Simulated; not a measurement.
# N_Cl in KCl (Fm-3m): charge-transition levels and formation energies

Aim: at which Fermi levels does N_Cl in KCl (Fm-3m) change its charge? The model is a cell of 54 host atoms with 1 Cl taken out and 1 N put in.

Program: an electronic-structure code. Level of theory: place-levels on HSE06 runs: charge-transition levels and formation energies with image-charge correction and potential alignment at the atomic sites. Results are calculated unless marked as measured.

In doubt: the hybrid run may have settled on a false gap or state (in some of the runs), so the values of those runs are not to be relied on.

## Step 1: Set-up

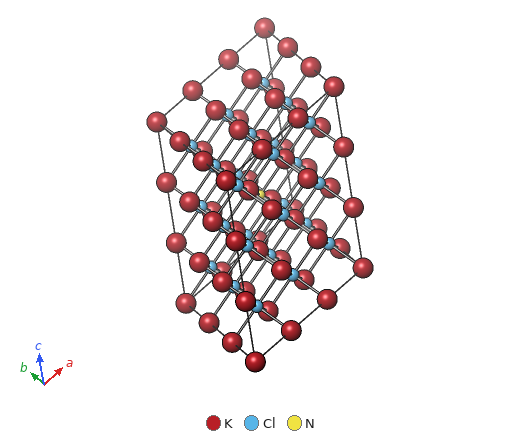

Start, viewed slightly off an axis; potassium red, chlorine blue, nitrogen yellow. Bonds to atoms that aren't drawn are left out. Some periodic images of atoms are drawn too.

The cell holds 54 atoms: 27 K, 26 Cl and 1 N. Cell: a = 13.243 Å, b = 13.243 Å, c = 13.243 Å, α = 60.0°, β = 60.0°, γ = 60.0°. It derives from KCl (space group Fm-3m). Nearest the centre at fractional (0.500, 0.500, 0.500): N28 at 0.00 Å, K51 at 3.12 Å, K47 at 3.12 Å, K35 at 3.12 Å, K45 at 3.12 Å, K29 at 3.12 Å, K33 at 3.12 Å, Cl16 at 4.41 Å.

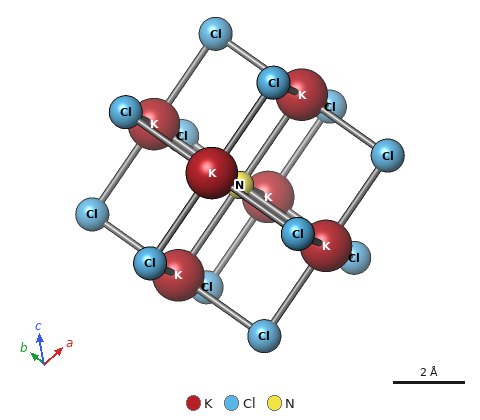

The atoms within 5 Å of the centre.

Coordinates:

```xyz
54
Lattice="0.0000 9.3644 9.3644 9.3644 0.0000 9.3644 9.3644 9.3644 0.0000" Properties=species:S:1:pos:R:3 pbc="T T T"
K     0.0000    0.0000    0.0000
Cl    3.1215    3.1215    3.1215
K     3.1215    3.1215    0.0000
Cl    6.2430    6.2430    3.1215
K     6.2430    6.2430    0.0000
Cl    9.3644    9.3644    3.1215
K     3.1215    0.0000    3.1215
Cl    6.2430    3.1215    6.2430
K     6.2430    3.1215    3.1215
Cl    9.3644    6.2430    6.2430
K     9.3644    6.2430    3.1215
Cl   12.4859    9.3644    6.2430
K     6.2430    0.0000    6.2430
Cl    9.3644    3.1215    9.3644
K     9.3644    3.1215    6.2430
Cl   12.4859    6.2430    9.3644
K    12.4859    6.2430    6.2430
Cl   15.6074    9.3644    9.3644
K     0.0000    3.1215    3.1215
Cl    3.1215    6.2430    6.2430
K     3.1215    6.2430    3.1215
Cl    6.2430    9.3644    6.2430
K     6.2430    9.3644    3.1215
Cl    9.3644   12.4859    6.2430
K     3.1215    3.1215    6.2430
Cl    6.2430    6.2430    9.3644
K     6.2430    6.2430    6.2430
N     9.3644    9.3644    9.3644
K     9.3644    9.3644    6.2430
Cl   12.4859   12.4859    9.3644
K     6.2430    3.1215    9.3644
Cl    9.3644    6.2430   12.4859
K     9.3644    6.2430    9.3644
Cl   12.4859    9.3644   12.4859
K    12.4859    9.3644    9.3644
Cl   15.6074   12.4859   12.4859
K     0.0000    6.2430    6.2430
Cl    3.1215    9.3644    9.3644
K     3.1215    9.3644    6.2430
Cl    6.2430   12.4859    9.3644
K     6.2430   12.4859    6.2430
Cl    9.3644   15.6074    9.3644
K     3.1215    6.2430    9.3644
Cl    6.2430    9.3644   12.4859
K     6.2430    9.3644    9.3644
Cl    9.3644   12.4859   12.4859
K     9.3644   12.4859    9.3644
Cl   12.4859   15.6074   12.4859
K     6.2430    6.2430   12.4859
Cl    9.3644    9.3644   15.6074
K     9.3644    9.3644   12.4859
Cl   12.4859   12.4859   15.6074
K    12.4859   12.4859   12.4859
Cl   15.6074   15.6074   15.6074
```

The host's dielectric constants go in as inputs: 2.38 for the electrons alone, 5.25 with the ions, from a response run on this crystal (DFPT, PBEsol) at that run's own cell.

The cell's shortest repeat is 13.2 Å.

## Step 2: The runs of each charge state

A transition level is the Fermi level at which two charge states cost the same, so each charge needs its own total energy, at its own relaxed structure.

Each atom starts 0.05 Å or so off its site in a random direction: a symmetric start keeps its symmetry, and would miss off-centre moves and Jahn–Teller distortions. Forces are taken at one point at (¼, ¼, ¼). The cell holds 2 electrons more than the neutral one, with a uniform background that keeps it neutral on the whole.

One state's input; the others differ in charge, spin, start and seed, and in occupations where the table says so.

qm2.relax_smeared/input.yaml

```yaml
crystal:
  lattice:
    - [0.0, 3.12148172, 3.12148172]
    - [3.12148172, 0.0, 3.12148172]
    - [3.12148172, 3.12148172, 0.0]
  atoms:
    - { symbol: K, position: [0.0, 0.0, 0.0] }
    - { symbol: Cl, position: [0.5, 0.5, 0.5] }
  supercell: [3, 3, 3]
  defects: [{ substitution: { at: 27, symbol: "N" } }]
total_charge: -2
basis:
  ecutwfc: 420
  xc_grid: 2
hamiltonian:
  xc: pbesol
kpoints:
  mp_grid: { grid: [1, 1, 1], shift: [0.25, 0.25, 0.25] }
scf:
  occupations: { method: fermi_dirac, width: 0.01 }
  max_iter: 60
output:
  forces: true
  charged_corrections:
    epsilon: 2.38
    static_epsilon: 5.25
    defect_position: [0.5, 0.5, 0.5]
relax:
  f_tol: 0.02
  max_steps: 60
  random_displacement: { amplitude: 0.05, seed: 7462 }
checkpoint:
  write: "../qm2.relax_smeared.run"
  compress: false
  write_wavefunctions: true
  write_every: 100000
```

The run is started by

```
> dft run input.yaml --threads 4 --pin off --max-ram 17899MiB --backend cpu --events-out ev --progress --plain --runs-dir out
```

Exact exchange opens the gap and lessens the self-interaction that spreads bound carriers; this run is a single point that starts from the saved hybrid relaxation.

The run of this state that the levels use, under HSE06:

qm2.hybq/input.yaml

```yaml
crystal:
  checkpoint: "../qm2.hrelax.run"
  host: checkpoint
total_charge: -2
basis:
  ecutwfc: 420
  xc_grid: 2
hamiltonian:
  xc: hse06
kpoints:
  mp_grid: { grid: [1, 1, 1], shift: [0.25, 0.25, 0.25] }
scf:
  occupations: { method: fermi_dirac, width: 0.01 }
  max_iter: 60
output:
  forces: true
  charged_corrections:
    epsilon: 2.38
    static_epsilon: 5.25
    defect_position: [0.5, 0.5, 0.5]
  eigenvalues: true
  eigenstates: { localisation: true }
  populations: true
checkpoint:
  read: "../qm2.hrelax.run"
  write: "../qm2.hybq.run"
  compress: false
  write_wavefunctions: false
  write_every: 100000
```

Relaxations under PBEsol at one point at (¼, ¼, ¼); times on 4 threads of Arm Neoverse V1, shared host:

| charge | moment (μB) | occupations | outcome | steps | largest displacement against the far atoms (Å) | time |
| --- | --- | --- | --- | --- | --- | --- |
| −2 | 0 | fixed | not converged | - | - | 73 s |
| −2 | 0 | fermi-dirac | converged | 5 | 0.45 | 2.2 min |
| −1 | 1 | fixed | converged | 10 | 0.52 | 11 min |
| 0 | 0 | fixed | not converged | - | - | 70 s |
| 0 | 0 | fermi-dirac | not converged | 2 | - | 3.9 min |
| 0 | 2 | fixed | converged | 5 | 0.11 | 8.5 min |

Relaxations under HSE06 at the zone centre alone; times on 4 threads of Arm Neoverse V1, shared host:

```csv
charge,moment (μB),occupations,outcome,steps,largest displacement against the far atoms (Å),time
−2,0,fermi-dirac,converged,3,0.46,6.9 min
−1,1,fixed,converged,1,0.52,6.8 min
0,2,fixed,converged,1,0.11,6.1 min
```

Single points under HSE06 at one point at (¼, ¼, ¼); times on 4 threads of Arm Neoverse V1, shared host:

```csv
charge,moment (μB),occupations,outcome,time
−2,0,fermi-dirac,converged,9.3 min
−1,1,fermi-dirac,converged,30 min
0,2,fermi-dirac,converged,45 min
```

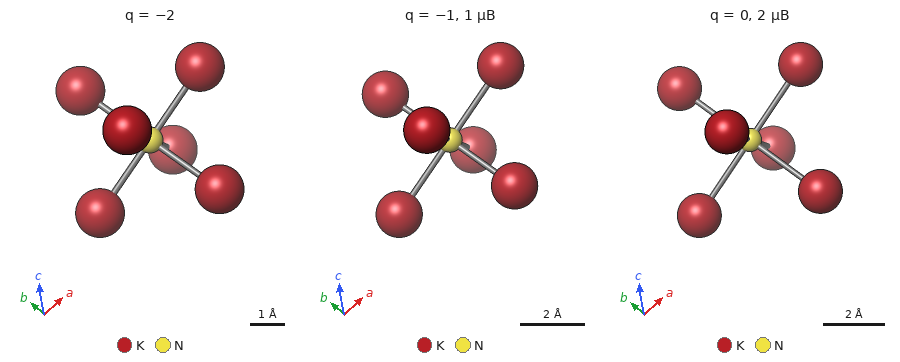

The structures near the centre after relaxation with HSE06, by charge.

Distances (Å) from N28 to the nearest atoms after relaxation with HSE06:

```csv
charge,moment (μB),1.,2.,3.,4.,5.,6.
−2,0,K 2.66,K 2.66,K 2.66,K 2.66,K 2.66,K 2.66
−1,1,K 2.60,K 2.60,K 2.85,K 2.85,K 2.85,K 2.85
0,2,K 3.03,K 3.03,K 3.03,K 3.03,K 3.03,K 3.03
```

## Step 3: place-levels, HSE06

A charged cell interacts with its images and the background, and its potential has another zero than the host's. place-levels removes the first by a point-charge model, screened by the static dielectric constant since the ions have relaxed around the charge, and the second by comparing potentials at atoms far from the defect.

The host is a run of the defect-free crystal in the same cutoffs, grids and k-points, so that basis and sampling errors cancel in part in the differences. The host is run in a cell of 2 atoms on a matching mesh. Its band edges are searched through the zone by a band path, so the gap is smaller than, or equal to, that on the mesh. Chemical potentials are energies per atom of Cl (Cl2 molecule) and N (N2 molecule), run with the same functional and cutoff.

levels.hybq.yaml

```yaml
host:
  run: host.hybq.run
states: [qm2.hybq.run, qm1_M1.hybq.run, q0_M2.hybq.run]
geometry_from:
  qm2.hybq.run: qm2.hrelax.run
  qm1_M1.hybq.run: qm1_M1.hrelax.run
  q0_M2.hybq.run: q0_M2.hrelax.run
chemical_potentials:
  Cl:
    energy: -1080.061835
    dataset: "<sha256 of the dataset>"
  "N":
    energy: -383.842267
    dataset: "<sha256 of the dataset>"
```

The run is started by

```
> dft place-levels levels.hybq.yaml -- --threads 4 --pin off --max-ram 17899MiB
```

Numbers of over 12 decimals in the logs are rounded to 6 here.

Log:

```text
[... repeated set-up lines and file paths are left out, and long positions are rounded to six places ...]
(0/-1) 5.166 eV above the valence edge, 1.423 eV under the conduction edge
(-1/-2) 7.173 eV above the valence edge (+7.198 eV without the band-filling correction), in the conduction band
formation energy of charge 0: +6.911 eV with the Fermi level at the valence edge
formation energy of charge -1: +12.077 eV with the Fermi level at the valence edge
formation energy of charge -2: +19.250 eV with the Fermi level at the valence edge
  edges by hse06, gap 6.589 eV; the host is sampled to repeats of 13.24 Å
  the defect's cells are sampled to repeats of 13.24 Å, like sampling
  charge 0: +0.000 eV for its dipole among its images, +0.000 omitted
  charge -1: -70109.4606 eV with its correction of +0.397 eV, at epsilon 5.25, aligned at sites: -0.0612 eV, mean over 21 atomic sites at or beyond 6.62 Å from the defect at [0.5000, 0.5000, 0.5000], with +0.000000 for the charge's moments and without [...]
  charge -2: -70102.2329 eV with its correction of +1.448 eV, at epsilon 5.25, aligned at sites: -0.0526 eV, mean over 21 atomic sites at or beyond 6.62 Å from the defect at [0.5000, 0.5000, 0.5000], with +0.000000 for the charge's moments and without [...]
  of the host: (host) hybrid's levels can ripple along a path where its exchange mesh is coarse, and an extremum then takes the crest, of which none of its warnings tells: converge the edges in the exchange mesh (kpoints.mp_grid)
  of states[2] (q0_M2.hybq.run): its alignment with the host at atomic sites is doubtful: the cell is too small to show whether the defect's potential has decayed: take a larger one; stability_check_not_made; [...]
  of states[1] (qm1_M1.hybq.run): how wide its charge is, is not read beside other atoms or cores, and a band state would take no correction. [...]
  of states[0] (qm2.hybq.run): how wide its charge is, is not read beside other atoms or cores, and a band state would take no correction. [...]
```

It took 0.22 s on 4 threads of Arm Neoverse V1, shared host.

Levels between the charges placed, in eV above the valence top:

```
       gap (eV)  (0/−1)  (−1/−2)
HSE06      6.59    5.17     7.17
```

Corrections by state:

```csv
charge,moment (μB),image terms and alignment (eV),band filling (eV),ε used,"over the lowest of its charge, as the program ranks them, band filling apart (eV)"
0,2.0,0.000,-,-,0.000
−1,1.0,0.397,-,5.25,0.000
−2,0.0,1.448,-0.025,5.25,0.000
```

From the program's caveats on the states, each cut to its opening words:

- charge 0 (2 μB), −1 (1 μB), −2: its alignment with the host at atomic sites is doubtful: the cell is too small to show whether the defect's potential has decayed: take a larger one
- charge 0 (2 μB), −1 (1 μB): flagged: stability check not made
- charge −1 (1 μB), −2: how wide its charge is, is not read beside other atoms or cores, and a band state would take no correction
- charge −2: a band-filling correction moves a carrier to the host's band edge, which changes its energy by -0.025 eV

The host's formation energy from the elements is -2.092 eV per atom; it sets how far the chemical potentials can move.

Limit set by the element alone; other compounds of these elements are not counted. Chemical potentials from the elements' reference states: Cl 0.00 eV, K -4.18 eV, N 0.00 eV. Formation energies (Cl-rich), with the Fermi level at the valence top and at the conduction bottom (gap 6.59 eV):

| charge | at valence top (eV) | at conduction bottom (eV) | correction included (eV) |
| --- | --- | --- | --- |
| 0 | 6.91 | 6.91 | 0.00 |
| −1 | 12.08 | 5.49 | 0.40 |
| −2 | 19.25 | 6.07 | 1.42 |

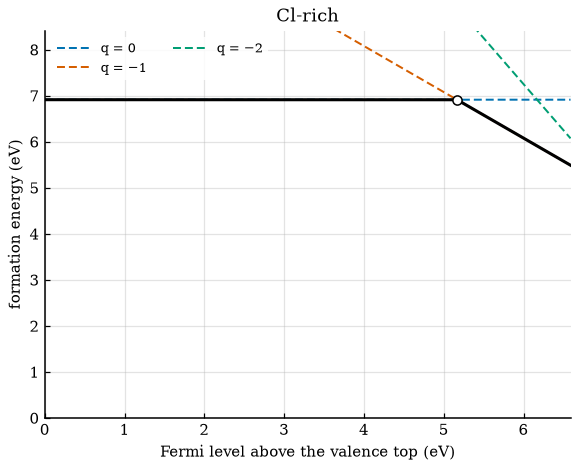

Formation energy against Fermi level; the thick line follows the lowest charge state and circles mark the transition levels.

Limit set by the element alone; other compounds of these elements are not counted. Chemical potentials from the elements' reference states: K 0.00 eV, Cl -4.18 eV, N 0.00 eV. Formation energies (K-rich), with the Fermi level at the valence top and at the conduction bottom (gap 6.59 eV):

```
charge  at valence top (eV)  at conduction bottom (eV)  correction included (eV)
     0                 2.73                       2.73                      0.00
    −1                 7.89                       1.30                      0.40
    −2                15.07                       1.89                      1.42
```

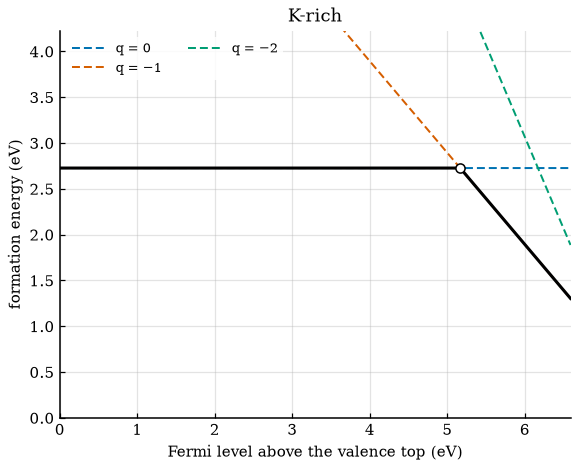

Formation energy against Fermi level; the thick line follows the lowest charge state and circles mark the transition levels.

The charge transition levels (eV, zero at the valence-band top of the host):

```
      conduction bottom  valence top
N_Cl               6.59         0.00
```

```
       level  energy (eV)
N_Cl  (0/−1)         5.17
```

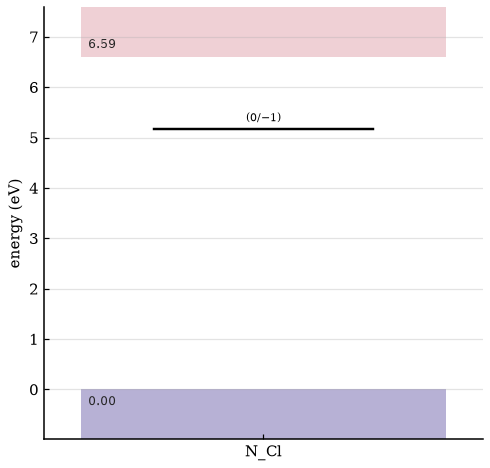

Charge transition levels. Shaded: valence and conduction bands.

## Step 4: Results

```yaml
gap_of_the_host: 6.59 eV (HSE06)
level_0_minus_1: 5.17 eV above the valence top
level_minus_1_minus_2: 7.17 eV above the valence top, past the conduction bottom (7.20 eV above the valence top without the band-filling term)
lowest_of_the_charges_placed_just_above_the_valence_top_0p02_ev: 0
lowest_of_the_charges_placed_just_below_the_conduction_bottom_0p02_ev: −1
lowest_formation_energy_at_mid_gap_of_the_charges_run_cl_rich: 6.91 eV
lowest_formation_energy_at_mid_gap_of_the_charges_run_k_rich: 2.73 eV
```

In words: Of the charges placed (−2, −1 and 0), the lowest changes at 5.17 eV (0/−1) above the valence top, in a gap of 6.59 eV. Charges above 0 were not placed, so these runs say nothing of levels that involve them. States placed: 0 at 2 μB; −1 at 1 μB; −2 at 0 μB. Other spin states or structures, where not listed, weren't placed. The program finds carriers beyond a band edge of the host and adds a band-filling term at charge −2 (-0.03 eV); steps to such a charge show no bound level, and a defect level inside a band would be read the same way. N is taken at its element; compounds, which aren't counted here, bound the chemical potentials and would shift these formation energies. The program doubts the alignment of potentials for at least one state, a sign that the cell is small. Limits: one k-point off the zone centre stands for the whole zone; where a gas molecule sets a chemical potential or the host's formation energy, its binding is uncorrected.

[Logs are printed without paths, hosts, clocks, repeated set-up lines and the standing remarks that a program may print on its own settings, such as how far it seeks lower states.]

[Hosts, paths, dates, database ids (printed as entryN), source tags and the programs' standing remarks are cut or masked in the printed files.]

[Where a table of states has a column of steps, it counts the stored structures, which are thinned; the runs took as many ionic steps or more.]

[A defect's name tells the site on which it was built; relaxed atoms can leave that site.]

[For some hosts the program warned that the k-mesh of the response run may be too coarse for force constants and the static dielectric constant; such warnings are not shown here.]
